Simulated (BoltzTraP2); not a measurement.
# O₂: Seebeck coefficient across the gap

O₂, monoclinic, space group P2/c (No. 13), a = 3.988 Å, b = 3.913 Å, c = 2.944 Å and β = 111.5°. Bands from the unnamed code with r²SCAN, interpolated and summed by BoltzTraP2 with a constant relaxation time.

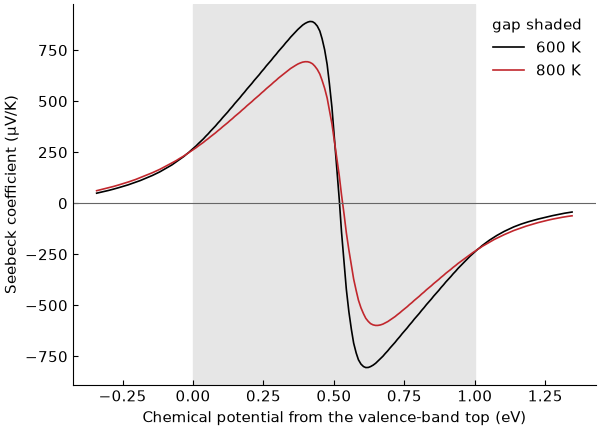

At 600 K S reaches 890 µV/K on the hole side of the gap and −805 µV/K on the electron side. It passes through zero at 0.52 eV, where the parts of holes and electrons cancel, close to the middle of the gap. The rule of Goldsmid and Sharp, E_g ≈ 2e|S|T at the largest |S|, gives 1.07 eV; the gap of these bands is 1.00 eV. r²SCAN tends to make gaps too small, and the peaks with them. Whether O₂ takes this structure at room conditions isn't tested here.

Unless a measurement is named, the values are calculated.

Measured cost of this study's runs, whether or not they are used above (r2SCAN, O, 4 atoms), all on 2 threads of Arm Neoverse V2, shared host:

| program | run | k-mesh | cutoff | dense mesh | wall time |
| --- | --- | --- | --- | --- | --- |
| unnamed code | SCF | 8×8×10 | 500 eV | – | 7.7 s |
| unnamed code | SCF, dense-mesh levels and bands, from a saved state | 8×8×10 | 500 eV | 10×10×12 | 14 s |
| BoltzTraP2 | BoltzTraP2 interpolation and integration | – | – | 10×10×12 | 3.5 s |
